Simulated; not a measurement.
# Free carriers and the phonons of AlAs (F-43m), part 2 of 2

Aim: how far do free carriers move the optical modes of AlAs (F-43m)?

DFT LDA, scalar-relativistic, plane waves, PAW; PAW set soft_1.

So far. Step 3 (Tight relaxation): The forces vanish by symmetry and the pressure is 0.002 GPa, within the tolerances set. The cell now holds 22.29 Å³/atom. Step 4 (Ground state of a member: no carriers): The forces vanish by symmetry. The relaxed cell has a = 5.629 Å (conventional setting).

## 5. Zone-centre modes of the member: no carriers

The force constants come from the linear response of the density to a displacement.

The zone-centre modes follow for no carriers.

File input.yaml:

```yaml
crystal:
  lattice:
    - [0.0, 2.8144367009, 2.8144367009]
    - [2.8144367009, 0.0, 2.8144367009]
    - [2.8144367009, 2.8144367009, 0.0]
  atoms:
    - { symbol: Al, position: [0.0, 0.0, 0.0] }
    - { symbol: As, position: [0.75, 0.75, 0.75] }
kpoints:
  mp_grid: { grid: [36, 36, 36] }
hamiltonian:
  xc: lda
  pseudopotentials: { kind: paw, paw: { folder: soft_1 }, xc_functional: pbe }
scf:
  occupations: { method: fermi_dirac, width: 0.03 }
output:
  eigenvalues: true
phonons:
  method: dfpt
```

Command:

```console
$ dft run input.yaml --threads 8 --pin off --max-ram 16384MiB --backend cpu --events-out ev --progress --plain --runs-dir out
```

Numbers of over 12 decimals in the logs are rounded to 6 here.

Log:

```text
zone centre: on kpoints.mp_grid the ground state, and the responses unless they are solved on pairs of k-points, stand on 3349 of the mesh's 46656 k-points, reduced under 8 symmetry operations, with k and −k counted as one. Each operation leaves every solved displacement unchanged or reverses it
[...]
Crystal: 2 atoms, lattice volume = 44.587 Å³
Basis set: ecut = 420 eV, 893 PW (Γ), exchange–correlation on 54×54×54 points (8 copies of the dense FFT grid, shifted against one another)
Bands: 13, of which v1, the nominal top of the filled ones, is band 9 counted from 1 (8 counted from 0)
Symmetry: 24 space group operations
k-points: 3349 of 46656 (irreducible under 8 space group operations, time reversal used)
[...]
SCF iter   1: F=—  HF=-5287.760064 eV  |F-HF|=—  |Δ(HF+E_count)|=         —  Δρ=3.79e-2  dr2=7.68e-1  ethr=3.10e-3  ⟨swp⟩=6.0  Hψ=274566  notcnv=0
[...]
SCF iter   8: F=-5287.495944 eV  HF=-5287.495944 eV  |F-HF|=2.73e-12  |Δ(HF+E_count)|=  6.46e-11  Δρ=1.11e-7  dr2=4.13e-12  ethr=1.00e-12  ⟨swp⟩=6.3  Hψ=188430  notcnv=0
SCF 1 converged in 8 iterations: F = -5287.495944 eV  dr2 = 4.13e-12
[...]
DFPT response loops at Γ: preconditioner auto → none (the input reference at scf.mixing.eps_inf says where Resta's filter doesn't serve); β = 0.50; Broyden in place of MSR1
SCF converged after 8 iterations
Free energy (F): -5287.495944 eV
[...]
Internal energy: -5287.495944 eV  (E = F + TS)
E sigma→0 (E₀):  -5287.495944 eV
Fermi energy:    6.728832 eV
[...]
--- Band table (eV; the first three rows and the last of 3349) ---
  k-point 0: bands = [... 5 lower, -5.9591, 6.0439, 6.0439, 6.0439, 8.0283, 10.3417, 10.3417, 10.3417]
  k-point 1: bands = [... 5 lower, -5.9514, 5.9268, 6.0349, 6.0349, 8.1216, 10.3470, 10.3581, 10.3581]
  k-point 2: bands = [... 5 lower, -5.9281, 5.6308, 6.0085, 6.0085, 8.3385, 10.3730, 10.4058, 10.4058]
  k-point 3348: bands = [... 5 lower, -3.9289, 0.9115, 2.7916, 3.1604, 10.3060, 11.7052, 11.7311, 12.0527]
--- Phonons (Γ-DFPT): 2 representative perturbations + reference, on 3349 of 46656 k-points (Σ response iterations 6) ---
  k mesh reduced under 8 symmetry operations, with k and −k counted as one. Each operation leaves every solved displacement unchanged or reverses it
  ASR residual: 5.121e-5 → 0.000e0 eV/Å²; symmetrization residual: 8.728e-7 eV/Å²
  ASR residual per site (eV/Å²): 3.20e-5 5.12e-5
  Γ frequencies (cm⁻¹): 0.00 0.00 0.00 358.35 358.35 358.35
  non-analytic LO–TO correction: not included (Born effective charges unavailable; polar crystals: no LO–TO splitting at Γ)
```

Elapsed: 71 s, on 8 threads of Arm Neoverse V2, shared host; peak memory 5.1 GiB.

This step gave:

```yaml
sum_rule_residual_before_enforcement: 5.12e-5 eV/Å²
point_group: -43m
highest_optical_mode_at_the_zone_centre_no_lo_to_term: 358.4 cm⁻¹
lowest_optical_zone_centre_mode: 358.4 cm⁻¹
```

Without the LO-TO term. Patterns of degenerate modes are one choice out of their space. The modes at Γ (shares of kinetic energy by element, %):

```csv
mode,frequency (cm⁻¹),symmetry,Al %,As %
1,0.0,acoustic,26,74
2,0.0,acoustic,26,74
3,0.0,acoustic,26,74
4,358.4,T2,74,26
5,358.4,T2,74,26
6,358.4,T2,74,26
```

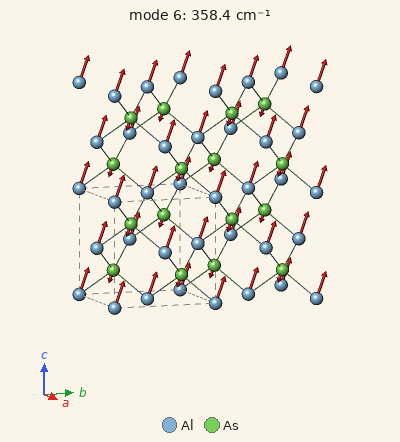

Displacement patterns of mode 6 at Γ; arrows are exaggerated. Bonds to atoms that aren't drawn are left out. 1×2×2 conventional cells are drawn. Some periodic images of atoms are drawn too.

The optical mode without the LO-TO term lies at 358.4 cm⁻¹.

## 6. Ground state of a member: 15 × 10²⁰ holes per cm³

The cell of the neutral crystal is kept with 15 × 10²⁰ holes per cm³, balanced by a uniform background. The bands are sampled on 36×36×36 points with Fermi-Dirac filling of 0.03 eV.

input.yaml: that of step 5 with these lines changed.

```diff
@@ -8,2 +8,3 @@
     - { symbol: As, position: [0.75, 0.75, 0.75] }
+total_charge: 0.06688
 kpoints:
@@ -16,4 +17,4 @@
 output:
+  forces: true
+  stress: true
   eigenvalues: true
-phonons:
-  method: dfpt
```

Log:

```text
[...]
Crystal: 2 atoms, lattice volume = 44.587 Å³
Basis set: ecut = 420 eV, 893 PW (Γ)
Bands: 13, of which v1, the nominal top of the filled ones, is band 9 counted from 1 (8 counted from 0)
Symmetry: 24 space group operations
[...]
k-points: 1240 of 46656 (time reversal used)
[...]
--- Band table (eV; the first three rows and the last of 1240) ---
  k-point 0: bands = [... 5 lower, -5.9732, 6.0249, 6.0249, 6.0249, 8.0304, 10.3567, 10.3567, 10.3567]
  k-point 1: bands = [... 5 lower, -5.9655, 5.9091, 6.0160, 6.0160, 8.1227, 10.3619, 10.3730, 10.3730]
  k-point 2: bands = [... 5 lower, -5.9423, 5.6157, 5.9898, 5.9898, 8.3384, 10.3873, 10.4205, 10.4205]
  k-point 1239: bands = [... 5 lower, -3.9590, 0.9136, 2.7946, 3.1656, 10.3251, 11.7051, 11.7501, 12.0737]
[key lines of the parts left out:]
SCF converged after 8 iterations
Free energy (F): -5287.890695 eV
Fermi energy:    5.792715 eV
P = ⅓ Tr σ = 0.5314 GPa (5.314 kbar)
```

Run time: 7.7 s. Hardware: 8 threads; peak memory 1.1 GiB.

The forces vanish by symmetry.

## 7. Modes of this member: 15 × 10²⁰ holes per cm³

The zone-centre modes follow for 15 × 10²⁰ holes per cm³.

input.yaml: that of step 6 with these lines changed.

```diff
@@ -17,4 +17,4 @@
 output:
-  forces: true
-  stress: true
   eigenvalues: true
+phonons:
+  method: dfpt
```

Log:

```text
[...]
Crystal: 2 atoms, lattice volume = 44.587 Å³
Basis set: ecut = 420 eV, 893 PW (Γ), exchange–correlation on 54×54×54 points (8 copies of the dense FFT grid, shifted against one another)
Bands: 13, of which v1, the nominal top of the filled ones, is band 9 counted from 1 (8 counted from 0)
Symmetry: 24 space group operations
k-points: 3349 of 46656 (irreducible under 8 space group operations, time reversal used)
[...]
k-point 1: bands = [... 5 lower, -5.9655, 5.9091, 6.0160, 6.0160, 8.1227, 10.3619, 10.3730, 10.3730]
  k-point 2: bands = [... 5 lower, -5.9423, 5.6157, 5.9898, 5.9898, 8.3384, 10.3873, 10.4205, 10.4205]
  k-point 3348: bands = [... 5 lower, -3.9590, 0.9136, 2.7946, 3.1655, 10.3251, 11.7051, 11.7500, 12.0736]
[...]
ASR residual: 3.015e-5 → 0.000e0 eV/Å²; symmetrization residual: 1.155e-6 eV/Å²
  ASR residual per site (eV/Å²): 1.47e-5 3.02e-5
  Γ frequencies (cm⁻¹): 0.00 0.00 0.00 329.65 329.65 329.65
[...]
[key lines of the parts left out:]
SCF converged after 11 iterations
Free energy (F): -5287.890695 eV
Fermi energy:    5.792725 eV
```

The job ended after 76 s (8 threads; peak memory 5.1 GiB).

Numbers from this step:

| Quantity | Value |
| --- | --- |
| sum-rule residual before enforcement | 3.02e-5 eV/Å² |
| highest optical mode at the zone centre (no LO-TO term) | 329.6 cm⁻¹ |
| lowest optical zone-centre mode | 329.6 cm⁻¹ |

Without the LO-TO term. Patterns of degenerate modes are one choice out of their space. Modes at Γ, with each element's share of the kinetic energy:

```csv
mode,frequency (cm⁻¹),symmetry,Al %,As %
1,0.0,acoustic,26,74
2,0.0,acoustic,26,74
3,0.0,acoustic,26,74
4,329.6,T2,74,26
5,329.6,T2,74,26
6,329.6,T2,74,26
```

The optical mode without the LO-TO term lies at 329.6 cm⁻¹.

Between step 5 and this run (carriers -15 × 10²⁰ cm⁻³) the value for the highest optical mode at the zone centre (no LO-TO term) moves from 358 cm⁻¹ to 330 cm⁻¹ (-8 %).

## 8. A check on a coarser mesh: 2 × 10²⁰ holes per cm³

To see what the mesh is worth, the run for 2 × 10²⁰ holes per cm³ is repeated on 29×29×29 points.

input.yaml: that of step 7 with these lines changed.

```diff
@@ -8,5 +8,5 @@
     - { symbol: As, position: [0.75, 0.75, 0.75] }
-total_charge: 0.06688
+total_charge: 0.008917
 kpoints:
-  mp_grid: { grid: [36, 36, 36] }
+  mp_grid: { grid: [29, 29, 29] }
 hamiltonian:
```

Log:

```text
[...]
Crystal: 2 atoms, lattice volume = 44.587 Å³
Basis set: ecut = 420 eV, 893 PW (Γ), exchange–correlation on 54×54×54 points (8 copies of the dense FFT grid, shifted against one another)
Bands: 13, of which v1, the nominal top of the filled ones, is band 9 counted from 1 (8 counted from 0)
Symmetry: 24 space group operations
k-points: 1800 of 24389 (irreducible under 8 space group operations, time reversal used)
[...]
k-point 1: bands = [... 5 lower, -5.9491, 5.8658, 6.0275, 6.0275, 8.1669, 10.3526, 10.3689, 10.3689]
  k-point 2: bands = [... 5 lower, -5.9134, 5.4485, 5.9876, 5.9876, 8.4549, 10.4029, 10.4408, 10.4408]
  k-point 1799: bands = [... 5 lower, -3.9377, 0.9119, 2.7758, 3.1986, 10.2760, 11.5793, 11.7131, 12.2602]
[...]
ASR residual: 8.971e-5 → 0.000e0 eV/Å²; symmetrization residual: 8.067e-7 eV/Å²
  ASR residual per site (eV/Å²): 2.18e-6 8.97e-5
  Γ frequencies (cm⁻¹): 0.00 0.00 0.00 346.28 346.28 346.28
[...]
[key lines of the parts left out:]
SCF converged after 11 iterations
Free energy (F): -5287.549782 eV
Fermi energy:    5.994497 eV
```

It took 41 s on 8 threads; peak memory 2.9 GiB.

Numbers from this step:

```
sum-rule residual before enforcement                    : 8.97e-5 eV/Å²
highest optical mode at the zone centre (no LO-TO term) : 346.3 cm⁻¹
lowest optical zone-centre mode                         : 346.3 cm⁻¹
```

The highest mode comes at 346.3 cm⁻¹, against 346.1 cm⁻¹ on 36×36×36 points.

## 9. A check on a coarser mesh: 10 × 10²⁰ holes per cm³

To see what the mesh is worth, the run for 10 × 10²⁰ holes per cm³ is repeated on 29×29×29 points.

input.yaml: that of step 8 with these lines changed.

```diff
@@ -8,3 +8,3 @@
     - { symbol: As, position: [0.75, 0.75, 0.75] }
-total_charge: 0.008917
+total_charge: 0.044587
 kpoints:
```

Log:

```text
[...]
Crystal: 2 atoms, lattice volume = 44.587 Å³
Basis set: ecut = 420 eV, 893 PW (Γ), exchange–correlation on 54×54×54 points (8 copies of the dense FFT grid, shifted against one another)
Bands: 13, of which v1, the nominal top of the filled ones, is band 9 counted from 1 (8 counted from 0)
Symmetry: 24 space group operations
k-points: 1800 of 24389 (irreducible under 8 space group operations, time reversal used)
[...]
k-point 1: bands = [... 5 lower, -5.9567, 5.8566, 6.0173, 6.0173, 8.1673, 10.3604, 10.3768, 10.3768]
  k-point 2: bands = [... 5 lower, -5.9211, 5.4411, 5.9776, 5.9776, 8.4547, 10.4102, 10.4486, 10.4486]
  k-point 1799: bands = [... 5 lower, -3.9538, 0.9131, 2.7776, 3.2010, 10.2862, 11.5826, 11.7222, 12.2690]
[...]
ASR residual: 7.884e-5 → 0.000e0 eV/Å²; symmetrization residual: 8.834e-7 eV/Å²
  ASR residual per site (eV/Å²): 4.97e-6 7.88e-5
  Γ frequencies (cm⁻¹): 0.00 0.00 0.00 333.62 333.62 333.62
[...]
[key lines of the parts left out:]
SCF converged after 11 iterations
Free energy (F): -5287.760878 eV
Fermi energy:    5.856105 eV
```

Elapsed: 41 s, on 8 threads; peak memory 2.9 GiB; 4.8 min of CPU time.

Numbers from this step:

| Item | Value |
| --- | --- |
| sum-rule residual before enforcement | 7.88e-5 eV/Å² |
| highest optical mode at the zone centre (no LO-TO term) | 333.6 cm⁻¹ |
| lowest optical zone-centre mode | 333.6 cm⁻¹ |

The highest mode comes at 333.6 cm⁻¹, against 333.6 cm⁻¹ on 36×36×36 points.

## 10. The series together

The members are set side by side, also those not shown above.

Electrons count positive and holes negative; without the LO-TO term; modes are tracked from the neutral crystal by their patterns, and those within 0.3 cm⁻¹ of each other stand once; the cell of the neutral crystal is kept and the atoms are relaxed where symmetry leaves them free; all runs use 36×36×36 k points and Fermi-Dirac smearing of 0.03 eV. Optical modes along the series:

```csv
carriers (10²⁰ cm⁻³),mode 4 T2 (cm⁻¹)
-15,329.6
-10,333.6
-6,337.9
-4,340.8
-2,346.1
-1,350.6
0,358.4
```

## 11. Results

| Property | Result |
| --- | --- |
| members | 7 |
| mode | mode 4 T2 |
| its frequency without carriers | 358.35 cm⁻¹ |
| its frequency at -15 × 10²⁰ cm⁻³ | 329.65 cm⁻¹ |

At 15 × 10²⁰ holes per cm³ the optical mode has moved by -28.70 cm⁻¹ from 358.35 cm⁻¹. At 2 and 10 × 10²⁰ cm⁻³ the coarser mesh moves the optical modes by up to 0.21 cm⁻¹, a measure of the error left by the mesh there. The response is adiabatic: the carriers follow the ions at once. Where they cannot, as for a zone-centre mode faster than their scattering, measured shifts differ, and line shapes are not given here. A static distortion lets holes move between the bands that it splits, which a fast mode allows only in part, so this softening can be well above the one seen in Raman spectra. The background stands for dopants without their size, scattering or local bonds, and the cell is that of the neutral crystal, although carriers also change the volume at rest, which would shift the modes as well. Spin-orbit coupling, which splits the valence bands that hold the holes, is left out. In a polar crystal the carriers also screen the field of the longitudinal modes, often the largest effect; only modes without that field are treated here. These are harmonic frequencies of a static lattice, with warm electrons: anharmonic shifts, linewidths and thermal expansion are left out. The PAW files were made for PBE; the program adapts parts of them to the functional of the run, but their partial waves stay those of PBE, an approximation that was not tested in this session. Only the zone centre was solved, so an instability at another wavevector cannot show here.

[Logs are printed without paths, hosts, clocks, repeated set-up lines and the standing remarks that a program may print on its own settings, such as how far it seeks lower states.]

[Hosts, paths, dates, database ids (printed as entryN), source tags and the programs' standing remarks are cut or masked in the printed files.]
